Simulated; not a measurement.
# CdS and CdTe: how the bands change down the column

CdS and CdTe in one structure type (F4̄3m), both from a PBE calculation by the program. They differ in one element alone, S and Te, which stand in one column of the periodic table. Each panel has its zero at its own valence-band top.

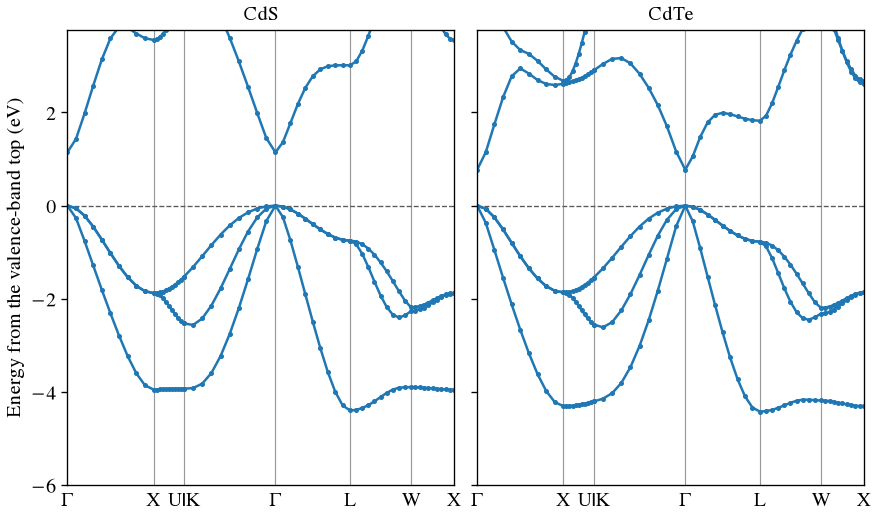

| compound | a (Å) | gap on the path (eV) | kind | valence top | conduction bottom |
| --- | --- | --- | --- | --- | --- |
| CdS | 5.83 | 1.14 | direct | Γ | Γ |
| CdTe | 6.48 | 0.77 | direct | Γ | Γ |

From CdS to CdTe the gap falls, from 1.14 to 0.77 eV. Both gaps are direct on this path. Spin–orbit coupling is left out, which matters most for the heaviest of them.

Wall times of the underlying runs (SCF and bands, PBE, 2 atoms, cutoff 420 eV), all on 1 × NVIDIA H100 80GB HBM3 (shared by up to 6 runs) with 3 threads of AMD EPYC 7R13 (Zen 3), shared host:

| formula | k-mesh | wall time |
| --- | --- | --- |
| CdS | 8×8×8 | 10 s |
| CdTe | 6×6×6 | 10 s |
